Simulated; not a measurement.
# Sb_i (4-fold void) (+2) in a 88-atom cell of Li5SbO5 (C2/m), part 2 of 2

Wanted: the geometry of Sb_i (4-fold void) at charge +2 in Li5SbO5 (C2/m), and the states that it brings. We take a cell of 88 host atoms with 1 Sb put in.

Plane-wave PAW DFT, PBEsol; relaxation and single points of a defect supercell at fixed charge in a uniform background.

So far: The structure; Relaxation, PBEsol.

**2. Relaxation, PBEsol (continued)**

Level of this step: plane-wave PAW DFT, PBEsol; relaxation of all atoms of a defect supercell at fixed charge in a uniform background.

Step by step:

| step | energy less that of the first step (eV) | largest force component (eV/Å) |
| --- | --- | --- |
| 1 | 0.0000 | 6.2399 |
| 2 | -4.0625 | 3.0003 |
| 3 | -5.2799 | 1.0972 |
| 4 | -5.9469 | 0.6960 |
| 5 | -6.1513 | 0.4850 |
| 6 | -6.2465 | 0.2272 |
| 7 | -6.3776 | 0.3535 |
| 8 | -6.4635 | 0.2525 |
| 9 | -6.5878 | 0.2195 |
| 10 | -6.5562 | 0.6106 |
| 11 | -6.6567 | 0.1463 |
| 12 | -6.6804 | 0.0649 |
| 13 | -6.6837 | 0.1369 |
| 14 | -6.7047 | 0.1495 |
| 15 | -6.7303 | 0.2121 |
| 16 | -6.7414 | 0.2710 |
| 17 | -6.7535 | 0.1107 |
| 18 | -6.7575 | 0.0445 |
| 19 | -6.7582 | 0.0336 |
| 20 | -6.7584 | 0.0114 |

Relaxation step 10 was tried and not accepted.

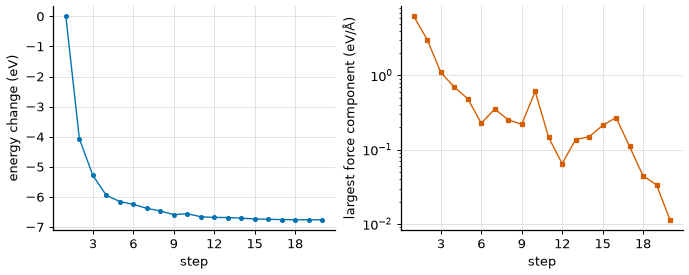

Energy and largest force along the relaxation.

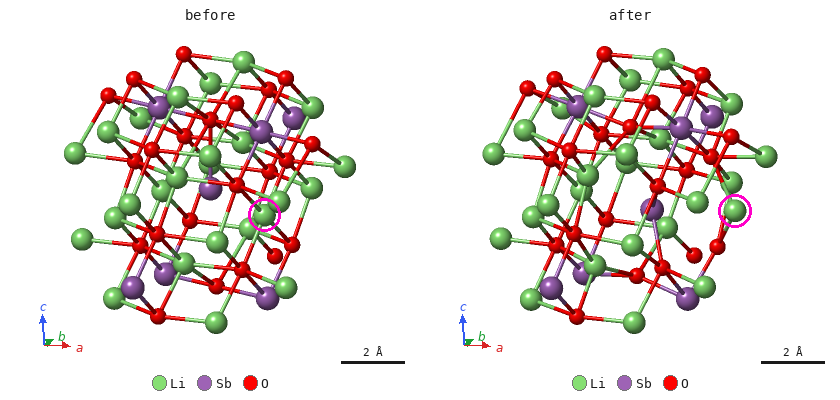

Before and after: the atoms that start within 5 Å of the centre. Li46, which moves most, is ringed if it is among them.

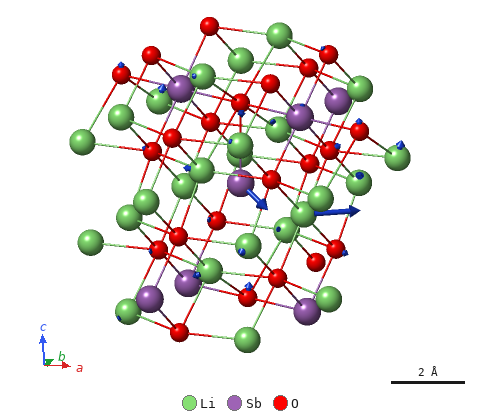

Displacements in the relaxation from the typed sites near the centre, scaled, the mean shift taken out; the longest in the cell stands for 1.68 Å.

The atoms that moved most (Å, from the sites as typed, ahead of the random displacement, the mean shift of all atoms taken out):

| atom | dx | dy | dz | length |
| --- | --- | --- | --- | --- |
| Li46 | 1.141 | -1.185 | 0.341 | 1.680 |
| Sb89 | 0.007 | -0.973 | -0.525 | 1.105 |
| Li69 | -0.093 | -0.088 | 0.327 | 0.351 |
| O8 | -0.065 | -0.024 | 0.319 | 0.326 |
| Li45 | 0.223 | 0.158 | 0.125 | 0.300 |
| Li4 | -0.087 | 0.248 | -0.141 | 0.298 |
| Li1 | -0.151 | 0.237 | 0.000 | 0.281 |
| Li27 | -0.244 | -0.030 | -0.114 | 0.271 |

The largest force component ends at 0.0114 eV/Å, within the tolerance of 0.02 eV/Å. The energy fell by 6.76 eV, counted from the randomly displaced start.

Neighbours of Sb89 at the end:

| atom | distance (Å) |
| --- | --- |
| O33 | 2.071 |
| O31 | 2.085 |
| O51 | 2.558 |
| Li4 | 2.579 |
| Li1 | 2.668 |
| Li46 | 2.678 |
| O54 | 2.748 |
| O19 | 2.764 |
| Li3 | 2.794 |
| O8 | 2.816 |
| Li27 | 2.823 |

Among the atoms that came to bonding distance: O33–Sb89 2.07 Å (from 3.07).

**3. Single point on the relaxed structure**

Defect states can disperse in a cell of this size, so the energy is taken again at a 2×2×2 shifted mesh, on the relaxed structure. This run also reports how far each state near the gap is spread, and the spin density at the nuclei.

The sampling is now a 2×2×2 shifted mesh.

File qp2_M1.point/input.yaml:

```yaml
crystal:
  checkpoint: "../qp2_M1.relax.run"
  host: checkpoint
total_charge: 2
basis:
  ecutwfc: 420
  xc_grid: 2
hamiltonian:
  xc: pbesol
kpoints:
  mp_grid: { grid: [2, 2, 2], shift: [0.5, 0.5, 0.5] }
magnetization:
  spin_polarized: true
  initial_magnetization: 1
  spin_locking: { lock_magnetization: hard }
scf:
  occupations: { method: fermi_dirac, width: 0.01 }
  max_iter: 80
output:
  forces: true
  eigenvalues: true
  charged_corrections:
    epsilon: [3.28, 3.42, 3.24]
    static_epsilon: [[14.06, 0.0, 0.71], [0.0, 11.71, 0.0], [0.71, 0.0, 10.3]]
    defect_position: [0.242796, 0.242796, 0.293623]
  eigenstates: { localisation: true }
  populations: true
  efg: {}
checkpoint:
  read: "../qp2_M1.relax.run"
  write: "../qp2_M1.point.run"
  compress: false
  write_wavefunctions: false
  write_every: 100000
```

Run with:

```sh
dft run input.yaml --threads 4 --pin off --max-ram 7536MiB --backend cpu --events-out ev --progress --plain --runs-dir out
```

Numbers of over 12 decimals in the logs are rounded to 6 here.

What it wrote:

```text
[...]
crystal.checkpoint: the structure is that of <dir>, a `relax` run, at its step 20: its result, under pbesol at a charge of 2 e; 89 atoms read, 0 with a starting moment; crystal.structure_sha256 for this input is
Sb: output.efg is read without spin–orbit coupling, which moves field gradients at and beside such atoms by some per cent and up to a factor of two; PAW files take it under magnetization.noncollinear and magnetization.spin_orbit
[...]
Crystal: 89 atoms, lattice volume = 855.080 Å³
Basis set: ecut = 420 eV, 16739 PW (Γ), exchange–correlation on 144×144×160 points (8 copies of the dense FFT grid, shifted against one another)
Bands: 336, of which v1, the nominal top of the filled ones, is band 247 counted from 1 (246 counted from 0)
Symmetry: 1 space group operations
[...]
k-points: 4 of 8 (time reversal used)
[...]
Stability of the state it starts from, as read at its close in the collinear treatment: not read negative (Ritz values of 1 − χ₀K, real part plus size of imaginary part, from 1.1 to 1.3, by its mixing steps under no symmetry); [...]
Starting moments: Σ|m| = 1 μB on 89 of 89 sites; this step starts from the density that it was given
[...]
iter 1 solved again at ethr=1.58e-6 eV; its pass at ethr=3.10e-3 eV (dr2=7.79e-3 eV) is discarded
[...]
SCF iter   7: F=-88303.814978 eV  HF=-88303.814978 eV  |F-HF|=4.17e-8  |Δ(HF+E_count)|=  9.90e-10  Δρ=1.36e-6 (↑1.35e-6 ↓1.36e-6)  dr2=6.86e-8  dr2_m=2.95e-10  M=1.000 μB ∫|m|=1.059 μB  ethr=2.03e-11  ⟨swp⟩=13.2  Hψ=12878  notcnv=0
SCF 1 converged in 7 iterations: F = -88303.814978 eV  dr2 = 6.86e-8
[...]
SCF converged after 7 iterations
[...]
Magnetization: 1.0000 μB (247.0000 up, 246.0000 down)
Absolute magnetization: 1.0658 μB (∫|ρ↑−ρ↓|, with the PAW one-centre terms)
[...]
Per-site moments (μB) at R_I (Å): [(0.00461352, 0.769294), (0.000229369, 0.792635), (0.00060261, 0.802359), [... 86 left out ...]
Free energy (F): -88303.814978 eV
[...]
Internal energy: -88303.814978 eV  (E = F + TS)
E sigma→0 (E₀):  -88303.814978 eV
Fermi energy:    8.319213 (↑ 8.359106, ↓ 7.009622) eV
[...]
--- Forces (eV/Å), atoms counted from 1 ---
  atom   1  Li     0.00583694    -0.00371384     0.00040320
  atom   2  Li    -0.00186765     0.00180990     0.00009608
  atom   3  Li    -0.00592532    -0.00013285    -0.00115749
  atom   4  Li     0.00550915    -0.00164986    -0.00037042
  [... 14 atoms left out ...]
  atom  19  O      0.00213361     0.00282138     0.01123146
  [... 4 atoms left out ...]
  atom  24  Li     0.00093612    -0.00606303     0.00176777
  [... 4 atoms left out ...]
  atom  29  O     -0.02353883    -0.00235388     0.02335576
  [... 1 atom left out ...]
  atom  31  O     -0.00436650    -0.01223611     0.04147725
  [... 19 atoms left out ...]
  atom  51  O     -0.04379263    -0.00017070     0.03093429
  [... 1 atom left out ...]
  atom  53  O      0.00786192     0.00037734     0.01873488
  [... 35 atoms left out ...]
  atom  89  Sb     0.01340287     0.03604945     0.01325773
  max |Σ_I F_I| component: 3.70e-5 eV/Å
--- PAW observables at the nuclei: V_zz in 10²¹ V/m², potentials from the cell's mean, atoms counted from 1 ---
  atom   1  Li V_zz =    +0.152086   η = 0.6409   by run symmetry: allowed
            electrostatic potential = -170.038625 V   contact ρ = 93.074418 e/Å³   contact ρ_s (e/Å³): all electrons +0.031475, valence +0.031564
  [... 2 lines on atoms farther from the defect left out ...]
  atom   3  Li V_zz =    +0.117029   η = 0.2592   by run symmetry: allowed
[...]
atom   4  Li V_zz =    +0.164926   η = 0.9891   by run symmetry: allowed
[...]
atom  19  O  V_zz =    +9.995333   η = 0.2453   by run symmetry: allowed
[...]
atom  24  Li V_zz =    +0.380211   η = 0.4694   by run symmetry: allowed
[...]
atom  29  O  V_zz =    +7.569435   η = 0.1003   by run symmetry: allowed
[...]
atom  31  O  V_zz =    -7.988202   η = 0.6802   by run symmetry: allowed
[...]
atom  51  O  V_zz =    +7.118081   η = 0.1192   by run symmetry: allowed
[...]
atom  53  O  V_zz =    +8.366715   η = 0.1203   by run symmetry: allowed
[...]
atom  89  Sb V_zz =   -55.476319   η = 0.5353   by run symmetry: allowed
[...]
--- Charged-cell corrections in eV (Makov–Payne, q = +2.000 e, ε = [3.280, 3.420, 3.240] of the electrons, [[14.060, 0.000, 0.710], [0.000, 11.710, 0.000], [0.710, 0.000, 10.300]] with the ions) ---
[...]
F Makov-Payne    = n/a  (the rows are of the electrons' constant alone; dft place-levels tells what screens the charge)
[...]
--- Band table (eV; the first three rows and the last of 8) ---
[...]
[... further k-points left out ...]
--- Löwdin populations: 89 sites ---
  site symbol       q [e]    m [muB]
     0     Li      2.2729     0.0055
     1     Li      2.2385     0.0002
     2     Li      2.2803     0.0002
     3     Li      2.2799     0.0047
  [... 14 atoms left out ...]
    18      O      6.9256     0.0010
  [... 4 atoms left out ...]
    23     Li      2.2699     0.0045
  [... 4 atoms left out ...]
    28      O      7.0676     0.0000
  [... 1 atom left out ...]
    30      O      6.8827     0.0216
  [... 19 atoms left out ...]
    50      O      7.0094     0.0928
  [... 1 atom left out ...]
    52      O      7.0567     0.0083
  [... 35 atoms left out ...]
    88     Sb     14.1328     0.6622
  spilling = 0.009140 (of n_electrons = 493.000000)
```

Elapsed: 4.5 min, on 4 threads of Arm Neoverse V1, shared host; peak memory 5.6 GiB; 17 min of CPU time.

In the SCF lines HF is the Harris–Foulkes energy and dr2 the Hartree energy of the density residual, in eV; the loop may stop once dr2 is under the threshold and the program's other checks hold. Hψ counts applications of the Hamiltonian.

Under PBEsol at a 2×2×2 shifted mesh the largest force component on this structure is 0.05 eV/Å.

From eigenstates.tsv, first k-point; energies on the run's zero. The participation number counts the atoms that a state is spread over, of 89; bands count from 0.

| spin | band | energy (eV) | occupation | participation | largest share on | share |
| --- | --- | --- | --- | --- | --- | --- |
| down | 240 | 5.220 | 1.00 | 20.8 | O74 | 0.09 |
| down | 241 | 5.259 | 1.00 | 29.2 | O21 | 0.08 |
| down | 242 | 5.275 | 1.00 | 14.3 | O41 | 0.13 |
| down | 243 | 5.308 | 1.00 | 28.5 | O86 | 0.08 |
| down | 244 | 5.326 | 1.00 | 20.0 | O20 | 0.12 |
| down | 245 | 5.360 | 1.00 | 24.5 | O64 | 0.08 |
| down | 246 | 8.660 | 0.00 | 6.5 | Sb89 | 0.36 |
| down | 247 | 8.943 | 0.00 | 44.7 | Sb61 | 0.06 |
| down | 248 | 9.228 | 0.00 | 37.5 | Sb50 | 0.08 |
| down | 249 | 9.321 | 0.00 | 38.4 | Sb17 | 0.06 |
| down | 250 | 9.640 | 0.00 | 31.8 | Sb72 | 0.08 |
| up | 241 | 5.248 | 1.00 | 26.6 | O86 | 0.08 |
| up | 242 | 5.271 | 1.00 | 12.8 | O41 | 0.14 |
| up | 243 | 5.299 | 1.00 | 31.3 | O20 | 0.07 |
| up | 244 | 5.320 | 1.00 | 18.6 | O20 | 0.12 |
| up | 245 | 5.355 | 1.00 | 24.1 | O64 | 0.08 |
| up | 246 | 7.974 | 1.00 | 5.5 | Sb89 | 0.39 |
| up | 247 | 8.903 | 0.00 | 47.8 | Sb61 | 0.06 |
| up | 248 | 9.208 | 0.00 | 39.3 | Sb50 | 0.07 |
| up | 249 | 9.270 | 0.00 | 39.7 | Sb83 | 0.06 |
| up | 250 | 9.614 | 0.00 | 42.3 | Sb6 | 0.06 |
| up | 251 | 9.762 | 0.00 | 18.8 | Sb89 | 0.17 |

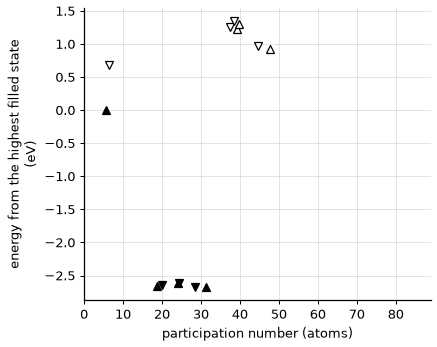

States next to the filling edge at the first k-point: energy against spread. Filled marks are occupied, open marks empty; triangles up and down are the spins.

Under PBEsol at the first k-point of a 2×2×2 shifted mesh, the highest filled state is spin up, spread over 6 of 89 atoms, and the lowest empty one, 0.69 eV above it, is spin down, spread over 6 of 89 atoms.

Valence electrons by atom (Löwdin), nearest atoms first, with the excess over far atoms of the same element, which can also hold differences between inequivalent host sites (the log counts sites from 0):

| atom | distance from the centre (Å) | electrons | excess |
| --- | --- | --- | --- |
| Sb89 | 1.10 | 14.133 | 1.270 |
| Li24 | 2.06 | 2.270 | 0.017 |
| O19 | 2.09 | 6.926 | -0.114 |
| Li3 | 2.18 | 2.280 | 0.028 |
| Li1 | 2.23 | 2.273 | 0.020 |
| O31 | 2.56 | 6.883 | -0.156 |
| O29 | 2.71 | 7.068 | 0.028 |
| O53 | 2.72 | 7.057 | 0.018 |

The largest moments in the atoms' spheres: Sb89 0.11, O51 0.08, O54 0.06, O10 0.03, O33 0.02, O31 0.02 μB.

Contact couplings A = (2/3) μ0 ge μB gN μN ρs / (2S h), for each element's most abundant magnetic isotope:

| atom | isotope | distance from the centre (Å) | contact spin density (e/Å³) | A (MHz) |
| --- | --- | --- | --- | --- |
| Sb89 | 121Sb | 1.10 | 1.99 | 317.6 |
| Sb6 | 121Sb | 4.85 | 1.34 | 214.2 |
| O51 | 17O | 2.84 | 0.655 | -58.8 |
| O10 | 17O | 3.07 | 0.483 | -43.4 |
| O54 | 17O | 3.51 | 0.451 | -40.5 |
| Sb50 | 121Sb | 4.05 | 0.243 | 38.7 |
| Sb61 | 121Sb | 3.18 | 0.206 | 32.9 |
| Sb72 | 121Sb | 6.28 | 0.171 | 27.2 |
| Sb83 | 121Sb | 4.79 | 0.152 | 24.2 |
| Sb17 | 121Sb | 5.97 | 0.0592 | 9.5 |

**4. Results**

```json
{
  "charge": "+2",
  "total moment": "1.00 μB, locked in the input",
  "energy gained in the first finished relaxation of this state as set up": "6.76 eV, from the start as set up",
  "largest displacement from the places given at the start": "1.68 Å",
  "neighbours of Sb89": "O 2.07, O 2.09, O 2.56, Li 2.58, Li 2.67, Li 2.68 Å",
  "highest filled state at the first k-point": "spin up, spread over 6 of 89 atoms",
  "lowest empty state at the first k-point": "0.69 eV above it, spin down, spread over 6 of 89 atoms",
  "largest contact hyperfine coupling": "318 MHz (121Sb, Sb89)"
}
```

In words: At charge +2 the cell relaxes by 6.76 eV from its start (a figure that depends in part on that start) in its first finished relaxation; after the last one (PBEsol) atoms stand up to 1.68 Å from the places given at the start; at the first k-point the highest filled state is spread over 6 of 89 atoms and the lowest empty one lies 0.69 eV above it. The energy fell by 6.758 eV from the randomly displaced start; against the sites as typed, Li46 ends farthest off, by 1.68 Å, once the mean shift is taken out. Sb89 ends 1.10 Å from where it was put, so the defect's name tells the start alone. What this leaves open: the images are only 8.1 Å apart; PBEsol makes the gap too small and tends to spread out bound carriers; spin–orbit coupling, which can matter with heavy atoms, is left out.

[Logs are printed without paths, hosts, clocks, repeated set-up lines and the standing remarks that a program may print on its own settings, such as how far it seeks lower states.]

[Hosts, paths, dates, database ids (printed as entryN), source tags and the programs' standing remarks are cut or masked in the printed files.]

[A defect's name tells the site on which it was built; relaxed atoms can leave that site.]

[For some hosts the program warned that the k-mesh of the response run may be too coarse for force constants and the static dielectric constant; such warnings are not shown here.]
